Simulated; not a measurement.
**Charge state −1 of Au_Al in AlN (F-43m)**

One charge state (−1) of a substitutional impurity in AlN (F-43m), run in a cell of 54 host atoms with 1 Al taken out and 1 Au put in.

Program: an electronic-structure code. Level of theory: plane-wave PAW DFT, r2SCAN; relaxation and single points of a defect supercell at fixed charge in a uniform background. Results are calculated unless marked as measured.

## 1. Set-up

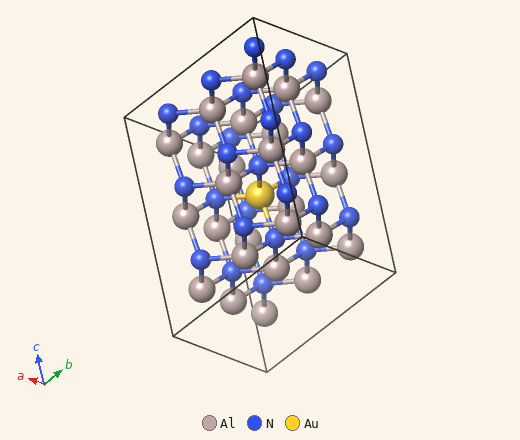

The cell as given, slightly off an axis (aluminium light grey, nitrogen blue, gold yellow).

The cell holds 54 atoms: 26 Al, 27 N and 1 Au. Cell: a = 9.269 Å, b = 9.269 Å, c = 9.269 Å, α = 60.0°, β = 60.0°, γ = 60.0°. It derives from AlN (space group F-43m). Nearest the centre at fractional (0.333, 0.667, 0.667): Au35 at 0.00 Å, N34 at 1.89 Å, N30 at 1.89 Å, N18 at 1.89 Å, N36 at 1.89 Å, Al23 at 3.09 Å, Al31 at 3.09 Å, Al5 at 3.09 Å. The cell carries charge −1.

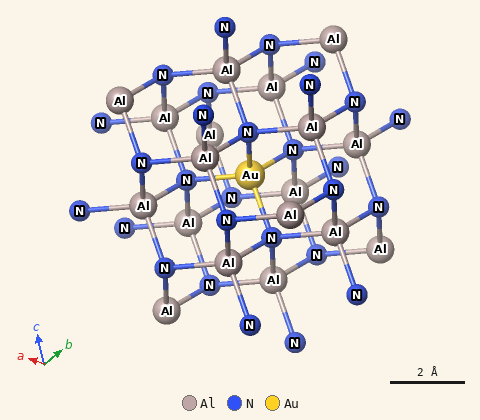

The atoms within 5 Å of the centre.

Structure file:

```xyz
54
Lattice="0.0000 6.5542 6.5542 6.5542 0.0000 6.5542 6.5542 6.5542 0.0000" Properties=species:S:1:pos:R:3 pbc="T T T"
Al    0.0000    0.0000    0.0000
N     1.0924    1.0924    1.0924
Al    2.1847    2.1847    0.0000
N     3.2771    3.2771    1.0924
Al    4.3695    4.3695    0.0000
N     5.4618    5.4618    1.0924
Al    2.1847    0.0000    2.1847
N     3.2771    1.0924    3.2771
Al    4.3695    2.1847    2.1847
N     5.4618    3.2771    3.2771
Al    6.5542    4.3695    2.1847
N     7.6466    5.4618    3.2771
Al    4.3695    0.0000    4.3695
N     5.4618    1.0924    5.4618
Al    6.5542    2.1847    4.3695
N     7.6466    3.2771    5.4618
Al    8.7389    4.3695    4.3695
N     9.8313    5.4618    5.4618
Al    0.0000    2.1847    2.1847
N     1.0924    3.2771    3.2771
Al    2.1847    4.3695    2.1847
N     3.2771    5.4618    3.2771
Al    4.3695    6.5542    2.1847
N     5.4618    7.6466    3.2771
Al    2.1847    2.1847    4.3695
N     3.2771    3.2771    5.4618
Al    4.3695    4.3695    4.3695
N     5.4618    5.4618    5.4618
Al    6.5542    6.5542    4.3695
N     7.6466    7.6466    5.4618
Al    4.3695    2.1847    6.5542
N     5.4618    3.2771    7.6466
Al    6.5542    4.3695    6.5542
N     7.6466    5.4618    7.6466
Au    8.7389    6.5542    6.5542
N     9.8313    7.6466    7.6466
Al    0.0000    4.3695    4.3695
N     1.0924    5.4618    5.4618
Al    2.1847    6.5542    4.3695
N     3.2771    7.6466    5.4618
Al    4.3695    8.7389    4.3695
N     5.4618    9.8313    5.4618
Al    2.1847    4.3695    6.5542
N     3.2771    5.4618    7.6466
Al    4.3695    6.5542    6.5542
N     5.4618    7.6466    7.6466
Al    6.5542    8.7389    6.5542
N     7.6466    9.8313    7.6466
Al    4.3695    4.3695    8.7389
N     5.4618    5.4618    9.8313
Al    6.5542    6.5542    8.7389
N     7.6466    7.6466    9.8313
Al    8.7389    8.7389    8.7389
N     9.8313    9.8313    9.8313
```

The host's dielectric constants go in as inputs: 4.64 for the electrons alone, 8.51 with the ions, computed on the host (DFPT, PBEsol, on the r2SCAN cell), and a cell off the functional's own equilibrium shifts the ionic part.

The cell's shortest repeat is 9.3 Å.

Spin is on, and the cell's moment is fixed at 1 μB.

## 2. Geometry, r2SCAN

Random displacements of about 0.05 Å break the site symmetry at the start, so that the relaxation can reach a distorted minimum if there is one. Forces are taken at one point at (¼, ¼, ¼). The cell holds 1 electron more than the neutral one, with a uniform background that keeps it neutral on the whole. The electron count is odd, so at least one spin is unpaired; this run locks the moment at 1 μB.

qm1_M1.relax/input.yaml

```yaml
crystal:
  lattice:
    - [0.0, 6.55418986, 6.55418986]
    - [6.55418986, 0.0, 6.55418986]
    - [6.55418986, 6.55418986, 0.0]
  atoms:
    - { symbol: Al, position: [0.0, 0.0, 0.0] }
    - { symbol: "N", position: [0.08333333, 0.08333333, 0.08333333] }
    - { symbol: Al, position: [0.0, 0.0, 0.33333333] }
    - { symbol: "N", position: [0.08333333, 0.08333333, 0.41666667] }
    - { symbol: Al, position: [0.0, 0.0, 0.66666667] }
    - { symbol: "N", position: [0.08333333, 0.08333333, 0.75] }
    - { symbol: Al, position: [0.0, 0.33333333, 0.0] }
    - { symbol: "N", position: [0.08333333, 0.41666667, 0.08333333] }
    - { symbol: Al, position: [0.0, 0.33333333, 0.33333333] }
    - { symbol: "N", position: [0.08333333, 0.41666667, 0.41666667] }
    - { symbol: Al, position: [0.0, 0.33333333, 0.66666667] }
    - { symbol: "N", position: [0.08333333, 0.41666667, 0.75] }
    - { symbol: Al, position: [0.0, 0.66666667, 0.0] }
    - { symbol: "N", position: [0.08333333, 0.75, 0.08333333] }
    - { symbol: Al, position: [0.0, 0.66666667, 0.33333333] }
    - { symbol: "N", position: [0.08333333, 0.75, 0.41666667] }
    - { symbol: Al, position: [0.0, 0.66666667, 0.66666667] }
    - { symbol: "N", position: [0.08333333, 0.75, 0.75] }
    - { symbol: Al, position: [0.33333333, 0.0, 0.0] }
    - { symbol: "N", position: [0.41666667, 0.08333333, 0.08333333] }
    - { symbol: Al, position: [0.33333333, 0.0, 0.33333333] }
    - { symbol: "N", position: [0.41666667, 0.08333333, 0.41666667] }
    - { symbol: Al, position: [0.33333333, 0.0, 0.66666667] }
    - { symbol: "N", position: [0.41666667, 0.08333333, 0.75] }
    - { symbol: Al, position: [0.33333333, 0.33333333, 0.0] }
    - { symbol: "N", position: [0.41666667, 0.41666667, 0.08333333] }
    - { symbol: Al, position: [0.33333333, 0.33333333, 0.33333333] }
    - { symbol: "N", position: [0.41666667, 0.41666667, 0.41666667] }
    - { symbol: Al, position: [0.33333333, 0.33333333, 0.66666667] }
    - { symbol: "N", position: [0.41666667, 0.41666667, 0.75] }
    - { symbol: Al, position: [0.33333333, 0.66666667, 0.0] }
    - { symbol: "N", position: [0.41666667, 0.75, 0.08333333] }
    - { symbol: Al, position: [0.33333333, 0.66666667, 0.33333333] }
    - { symbol: "N", position: [0.41666667, 0.75, 0.41666667] }
    - { symbol: Au, position: [0.33333333, 0.66666667, 0.66666667] }
    - { symbol: "N", position: [0.41666667, 0.75, 0.75] }
    - { symbol: Al, position: [0.66666667, 0.0, 0.0] }
    - { symbol: "N", position: [0.75, 0.08333333, 0.08333333] }
    - { symbol: Al, position: [0.66666667, 0.0, 0.33333333] }
    - { symbol: "N", position: [0.75, 0.08333333, 0.41666667] }
    - { symbol: Al, position: [0.66666667, 0.0, 0.66666667] }
    - { symbol: "N", position: [0.75, 0.08333333, 0.75] }
    - { symbol: Al, position: [0.66666667, 0.33333333, 0.0] }
    - { symbol: "N", position: [0.75, 0.41666667, 0.08333333] }
    - { symbol: Al, position: [0.66666667, 0.33333333, 0.33333333] }
    - { symbol: "N", position: [0.75, 0.41666667, 0.41666667] }
    - { symbol: Al, position: [0.66666667, 0.33333333, 0.66666667] }
    - { symbol: "N", position: [0.75, 0.41666667, 0.75] }
    - { symbol: Al, position: [0.66666667, 0.66666667, 0.0] }
    - { symbol: "N", position: [0.75, 0.75, 0.08333333] }
    - { symbol: Al, position: [0.66666667, 0.66666667, 0.33333333] }
    - { symbol: "N", position: [0.75, 0.75, 0.41666667] }
    - { symbol: Al, position: [0.66666667, 0.66666667, 0.66666667] }
    - { symbol: "N", position: [0.75, 0.75, 0.75] }
  host:
    repeats: [3, 3, 3]
    atoms:
      - { symbol: Al, position: [0.0, 0.0, 0.0] }
      - { symbol: "N", position: [0.25, 0.25, 0.25] }
total_charge: -1
basis:
  ecutwfc: 500
  xc_grid: 2
hamiltonian:
  xc: r2scan
  pseudopotentials: { kind: paw, paw: { folder: soft_1 } }
kpoints:
  mp_grid: { grid: [1, 1, 1], shift: [0.25, 0.25, 0.25] }
magnetization:
  spin_polarized: true
  initial_magnetization: 1
  spin_locking: { lock_magnetization: hard }
scf:
  occupations: { method: fixed }
  max_iter: 100
output:
  forces: true
  charged_corrections:
    epsilon: 4.64
    static_epsilon: 8.51
    defect_position: [0.333333, 0.666667, 0.666667]
relax:
  f_tol: 0.02
  max_steps: 80
  random_displacement: { amplitude: 0.05, seed: 4252 }
checkpoint:
  write: "../qm1_M1.relax.run"
  compress: false
  write_wavefunctions: true
  write_every: 100000
```

Run with:

```bash
$ dft run input.yaml --threads 4 --pin off --max-ram 7536MiB --backend cpu --events-out ev --progress --plain --runs-dir out
```

Numbers of over 12 decimals in the logs are rounded to 6 here.

The log of the run:

```text
[... repeated set-up lines and file paths are left out, and long positions are rounded to six places ...]
Warning: This run holds its total moment fixed (magnetization.spin_locking.lock_magnetization: hard) and mixes its density by anderson or broyden (scf.mixing.algorithm, typed or taken by auto). [...]
Engine: dft, aarch64-unknown-linux-gnu
Pseudopotentials: kind: paw
Pseudopotential: Al, paw, valence charge 3, recommended cutoff 500 eV (meta_gga), soft_1/Al.paw
Pseudopotential: N, paw, valence charge 5, recommended cutoff 500 eV (meta_gga), soft_1/N.paw
Pseudopotential: Au, paw, valence charge 19, recommended cutoff 500 eV (meta_gga), soft_1/Au.paw
Functional definition: r2SCAN
  parameter k0 = 0.174
  parameter k1 = 0.065
  parameter a1 = 4.9479
  exchange = r2scan_x(k0 = k0, k1 = k1, a1 = a1)
  correlation = r2scan_c
Crystal: 54 atoms, lattice volume = 563.102 Å³
Basis set: ecut = 500 eV, 14331 PW (Γ), exchange–correlation on 144×144×144 points (8 copies of the dense FFT grid, shifted against one another)
Bands: 171, of which v1, the nominal top of the filled ones, is band 117 counted from 1 (116 counted from 0)
Symmetry: 1 space group operations
k-points: 1
Non-local potential: Al, projectors of the file, l = 0: 2, l = 1: 2, l = 2: 1
Non-local potential: N, projectors of the file, l = 0: 2, l = 1: 2, l = 2: 1
Non-local potential: Au, projectors of the file, l = 0: 3, l = 1: 2, l = 2: 2, l = 3: 1
PAW form: soft (Blöchl's): semilocal exchange-correlation on the pseudo side does not see the compensation charge
PAW frozen core: Al, regenerated for the run's functional (the file was generated under x = pbe(κ = 0.804, μ = 0.219515), c = pbe(β = 0.066725))
PAW frozen core: N, regenerated for the run's functional (the file was generated under x = pbe(κ = 0.804, μ = 0.219515), c = pbe(β = 0.066725))
PAW frozen core: Au, regenerated for the run's functional (the file was generated under x = pbe(κ = 0.804, μ = 0.219515), c = pbe(β = 0.066725))
PAW one-centre angular grid: Al, 302 points (default); XC on 160 Gauss nodes
PAW one-centre angular grid: N, 302 points (default); XC on 160 Gauss nodes
PAW one-centre angular grid: Au, 590 points (default); XC on 160 Gauss nodes
Initial density: superposition of atomic densities (chi_scale 0.1, normalization cell, long waves kept (reshape's long-wave potential 0.03 eV rms))
Starting moments: Σ|m| = 1 μB on 54 of 54 sites
Initial wavefunctions: pseudopotential atomic-orbital guess
Functional: x = r2scan, c = r2scan; τ floored in thin density (d = 2e-4 eV/Å³)
SCF iter   1: F=—  HF=-37694.424811 eV  |F-HF|=—  |Δ(HF+E_count)|=         —  Δρ=6.87e-2 (↑6.56e-2 ↓6.87e-2)  dr2=1.27e2  dr2_τ=3.73e0  dr2_m=1.92e-1  M=1.000 μB ∫|m|=1.009 μB  β_m=1.20  ethr=3.10e-3  ⟨swp⟩=5.0  Hψ=1098  notcnv=0  defer=100
preconditioner: auto → Resta (q_TF=auto, 2.355 Å⁻¹)  ε∞=3.5  [insulator: Δε(μ)=0.057 eV  Ē_g=14.995 eV  n_scr=136 (ndim 8)  ℏωp=23.5 eV  f_vac=0.000  ε∞_Penn≈3.5]
spin=Collinear: Resta preconditioning applied to the charge; magnetization (m = ρ↑ − ρ↓) channel mixes plain (no charge-response kernel on spin).
SCF iter   2: F=—  HF=-37670.683173 eV  |F-HF|=—  |Δ(HF+E_count)|=    2.37e1  Δρ=3.52e-2 (↑3.52e-2 ↓3.46e-2)  dr2=3.35e1  dr2_τ=3.17e-1  dr2_m=9.49e-3  M=1.000 μB ∫|m|=1.110 μB  β_m=1.20  ethr=3.10e-3  ⟨swp⟩=3.0  Hψ=604  notcnv=0  defer=103  κ⁻¹=1.0e0(r=1)
SCF iter   3: F=—  HF=-37666.802705 eV  |F-HF|=—  |Δ(HF+E_count)|=    3.88e0  Δρ=1.80e-2 (↑1.80e-2 ↓1.80e-2)  dr2=4.87e0  dr2_τ=4.88e-2  dr2_m=1.88e-3  M=1.000 μB ∫|m|=1.152 μB  β_m=1.20  ethr=3.10e-3  ⟨swp⟩=2.5  Hψ=590  notcnv=0  defer=101  κ⁻¹=7.2e-2(r=2)
SCF iter   4: F=—  HF=-37667.326585 eV  |F-HF|=—  |Δ(HF+E_count)|=   5.24e-1  Δρ=1.17e-2 (↑1.17e-2 ↓1.17e-2)  dr2=1.56e0  dr2_τ=2.25e-2  dr2_m=7.63e-4  M=1.000 μB ∫|m|=1.162 μB  β_m=1.20  ethr=2.09e-3  ⟨swp⟩=2.0  Hψ=362  notcnv=0  defer=105  κ⁻¹=6.4e-3(r=3)
SCF iter   5: F=—  HF=-37667.510908 eV  |F-HF|=—  |Δ(HF+E_count)|=   1.84e-1  Δρ=2.44e-3 (↑2.19e-3 ↓2.44e-3)  dr2=7.06e-2  dr2_τ=1.13e-3  dr2_m=4.92e-4  M=1.000 μB ∫|m|=1.171 μB  β_m=1.20  ethr=6.71e-4  ⟨swp⟩=2.0  Hψ=254  notcnv=0  defer=102  κ⁻¹=3.8e-4(r=4)
SCF iter   6: F=—  HF=-37667.518529 eV  |F-HF|=—  |Δ(HF+E_count)|=   7.62e-3  Δρ=1.18e-3 (↑1.07e-3 ↓1.18e-3)  dr2=1.49e-2  dr2_τ=2.27e-4  dr2_m=2.16e-4  M=1.000 μB ∫|m|=1.174 μB  β_m=1.20  ethr=3.03e-5  ⟨swp⟩=2.0  Hψ=477  notcnv=0  defer=105  κ⁻¹=1.8e-4(r=5)
SCF iter   7: F=—  HF=-37667.521287 eV  |F-HF|=—  |Δ(HF+E_count)|=   2.76e-3  Δρ=8.57e-4 (↑7.66e-4 ↓8.57e-4)  dr2=7.61e-3  dr2_τ=9.26e-5  dr2_m=3.12e-5  M=1.000 μB ∫|m|=1.176 μB  β_m=1.20  ethr=6.41e-6  ⟨swp⟩=2.0  Hψ=333  notcnv=0  defer=105  κ⁻¹=2.0e-5(r=6)
SCF iter   8: F=—  HF=-37667.522780 eV  |F-HF|=—  |Δ(HF+E_count)|=   1.49e-3  Δρ=2.29e-4 (↑2.29e-4 ↓1.87e-4)  dr2=5.70e-4  dr2_τ=1.10e-5  dr2_m=2.17e-5  M=1.000 μB ∫|m|=1.179 μB  β_m=1.20  ethr=3.27e-6  ⟨swp⟩=2.0  Hψ=579  notcnv=0  defer=105  κ⁻¹=4.5e-6(r=7)
SCF iter   9: F=—  HF=-37667.523059 eV  |F-HF|=—  |Δ(HF+E_count)|=   2.79e-4  Δρ=1.15e-4 (↑1.09e-4 ↓1.15e-4)  dr2=1.64e-4  dr2_τ=2.97e-6  dr2_m=1.42e-5  M=1.000 μB ∫|m|=1.178 μB  β_m=1.20  ethr=2.45e-7  ⟨swp⟩=2.0  Hψ=475  notcnv=0  defer=105  κ⁻¹=2.1e-6(r=8)
[...]
relax step  15: F+E_penalty+E_count = -37673.25129829 eV  Δ(F+E_penalty+E_count) = -1.077e-5 eV  max|allowed force component| = 3.568e-3 eV/Å  Δτ_max = 0.0022 Å  (9 SCF iters, accepted)
NSCF: frozen V_eff on 1 k-points
the band table was solved once a step of the walk had ended and its energy, with any forces and stress, was formed, with the checks that follow a solve (1901 applications of the Hamiltonian). They found nothing against the state; [...]
iter 1 solved again at ethr=2.86e-12 eV; its pass at ethr=3.10e-3 eV (dr2=6.65e-9 eV) is discarded
SCF iter   1: F=—  HF=-37673.251298 eV  |F-HF|=—  |Δ(HF+E_count)|=         —  Δρ=6.58e-7 (↑6.58e-7 ↓6.32e-7)  dr2=6.60e-9  dr2_τ=7.10e-11  dr2_m=1.44e-10  M=1.000 μB ∫|m|=1.245 μB  β_m=1.20  ethr=2.86e-12  ⟨swp⟩=1.0  Hψ=952  notcnv=0
SCF iter   2: F=-37673.251298 eV  HF=-37673.251298 eV  |F-HF|=8.29e-10  |Δ(HF+E_count)|=   1.47e-9  Δρ=4.89e-7 (↑4.54e-7 ↓4.89e-7)  dr2=4.04e-9  dr2_τ=3.16e-11  dr2_m=6.27e-11  M=1.000 μB ∫|m|=1.245 μB  ethr=2.83e-12  ⟨swp⟩=2.0  Hψ=583  notcnv=0
SCF 16 converged in 2 iterations: F = -37673.251298 eV  dr2 = 4.04e-9
NSCF: frozen V_eff on 1 k-points
the band table was solved once a step of the walk had ended and its energy, with any forces and stress, was formed, with the checks that follow a solve (1316 applications of the Hamiltonian). They found nothing against the state; [...]
SCF converged after 2 iterations
Stability not checked: this state was not tested for a lower state beside it, because the mixer in use, unlike msr1, does not test its closes by its own steps (another_mixer; see scf.mixing.algorithm and scf.lower_state_search)
Magnetization: 1.0000 μB (117.0000 up, 116.0000 down)
Absolute magnetization: 1.2481 μB (∫|ρ↑−ρ↓|, with the PAW one-centre terms)
Spin contamination: 0.0111 ħ² per cell (⟨S²⟩ above its minimum at these occupations)
Per-site moments (μB) at R_I (Å): [(3.709246662610228e-5, 0.777742), (4.131462936016768e-6, 0.780206), (-2.4943624663110502e-5, 0.779882), [... 51 left out ...]
Free energy (F): -37673.251298 eV
Harris-Foulkes:  -37673.251298 eV  (|F-HF|=8.29e-10)
Internal energy: -37673.251298 eV  (E = F + TS)
E sigma→0 (E₀):  -37673.251298 eV
Fermi energy:    8.871629 (↑ 8.767217, ↓ 8.871629) eV
--- Per-component energies (eV) ---
  E_band       = -42.005909
  E_kinetic    = 4843.303105
  E_local      = -9223.625166  (includes V_loc(G=0)·N_el)
  E_nonlocal   = 1271.843066
  E_hartree    = 3704.155817
  E_xc         = -2780.572217
  E_vxc        = -3456.080180  (∫ρ·V_xc dr)
  E_paw        = -25618.099568  (= ΣΔE_a)
  E_vpaw       = -1074.908307  (= ΣTr[D̂ρ^β])
  E_aug_tail   = -0.000194  (compensation charges beyond the density's cutoff)
  E_vtau       = 189.149937  (kinetic-family band-sum trace: ∫τ·v_τ [+ j·A + Jᵃ·Aᵃ] dr)
  E_ewald      = -9867.718633
  E_core_change = -2.537508  (= ΣΔE_core)
  E_smearing   = -0.000000  (= −TS)
  E_closure    = 0.000000  (closes the sum)
  E_deformation_potential = -17.517310  (in the stress; not in F)
  Σ components = -37673.251298   (vs F -37673.251298, Δ=0.00e0)
--- Forces (eV/Å), atoms counted from 1 ---
  atom   1  Al     0.00005329     0.00064644     0.00050753
  atom   2  N     -0.00004498    -0.00039226     0.00088491
  [... 2 atoms left out ...]
  atom   5  Al    -0.00132523     0.00050196    -0.00277811
  [... 7 atoms left out ...]
  atom  13  Al    -0.00076975    -0.00275464     0.00115345
  [... 4 atoms left out ...]
  atom  18  N      0.00039113    -0.00109370     0.00039483
  [... 4 atoms left out ...]
  atom  23  Al     0.00159031     0.00154068     0.00019140
  [... 6 atoms left out ...]
  atom  30  N     -0.00372536     0.00007481    -0.00134801
  atom  31  Al     0.00208455     0.00035632     0.00065302
  [... 2 atoms left out ...]
  atom  34  N     -0.00224048    -0.00159976     0.00003129
  atom  35  Au     0.00054530    -0.00164234    -0.00051418
  atom  36  N      0.00207819     0.00086629     0.00179166
  [... 16 atoms left out ...]
  atom  53  Al     0.00206269     0.00022876     0.00081509
  [... 1 atom left out ...]
  max |Σ_I F_I| component: 9.35e-3 eV/Å
--- Charged-cell corrections in eV (Makov–Payne, q = -1.000 e, ε = 8.510) ---
  F (periodic)     = -37673.251298  (uncorrected; the corrections below are reported, never added to it)
  E_corr1          = +0.295917  (monopole, q²α_M/2εL)
  F Makov-Payne    = -37672.955382  (F + E_corr1; no measured alignment; for a localised charge, not one spread in a band: unchecked)
  no potential alignment in this run, which stands beside a crystal: run the host's input off dft write-host-input, and read the two finished runs by dft place-levels (neither reads a slab, a wire or a sheet, whose cell leaves a vacuum)
--- Band table (eV) ---
  k-point 0 ↑: bands = ["-98.5473", "-49.5039", "-49.4584", "-49.0863", [... 163 left out ...] "18.5649", "18.6441", "19.0709", "19.2700"]
  k-point 0 ↓: bands = ["-98.3555", "-49.1947", "-49.1514", "-49.0174", [... 163 left out ...] "18.6038", "18.6593", "19.0810", "19.2729"]
--- Relaxed structure (15 steps of the walk, 14 accepted, 0 SCFs on fresh bases) ---
  F+E_penalty+E_count = -37673.25129829 eV   max|allowed force component| = 3.568e-3 eV/Å
  atoms:
    - { symbol: Al, position: [-7.505566925523445e-5, 1.4796375387311474e-5, -0.000647] }
    - { symbol: N, position: [0.083041, 0.083742, 0.083416] }
    [... 2 atoms left out ...]
    - { symbol: Al, position: [-0.000878, 0.002698, 0.665092] }
    [... 7 atoms left out ...]
    - { symbol: Al, position: [-0.000848, 0.666369, 0.000482] }
    [... 4 atoms left out ...]
    - { symbol: N, position: [0.047504, 0.762652, 0.757762] }
    [... 4 atoms left out ...]
    - { symbol: Al, position: [0.333667, -0.000125, 0.667629] }
    [... 6 atoms left out ...]
    - { symbol: N, position: [0.427412, 0.383182, 0.761473] }
    - { symbol: Al, position: [0.334019, 0.666106, 0.002361] }
    [... 2 atoms left out ...]
    - { symbol: N, position: [0.423793, 0.762721, 0.381472] }
    - { symbol: Au, position: [0.332699, 0.677575, 0.666694] }
    - { symbol: N, position: [0.431791, 0.762607, 0.765724] }
    [... 16 atoms left out ...]
    - { symbol: Al, position: [0.668423, 0.666095, 0.667977] }
    [... 1 atom left out ...]
```

Wall time 4.6 min (4 threads of Arm Neoverse V2, shared host); peak memory 1.9 GiB.

(Part 1 of 2 ends here.)

[Logs are printed without paths, hosts, clocks, repeated set-up lines and the standing remarks that a program may print on its own settings, such as how far it seeks lower states.]

[Hosts, paths, dates, database ids (printed as entryN), source tags and the programs' standing remarks are cut or masked in the printed files.]

[A defect's name tells the site on which it was built; relaxed atoms can leave that site.]

[For some hosts the program warned that the k-mesh of the response run may be too coarse for force constants and the static dielectric constant; such warnings are not shown here.]
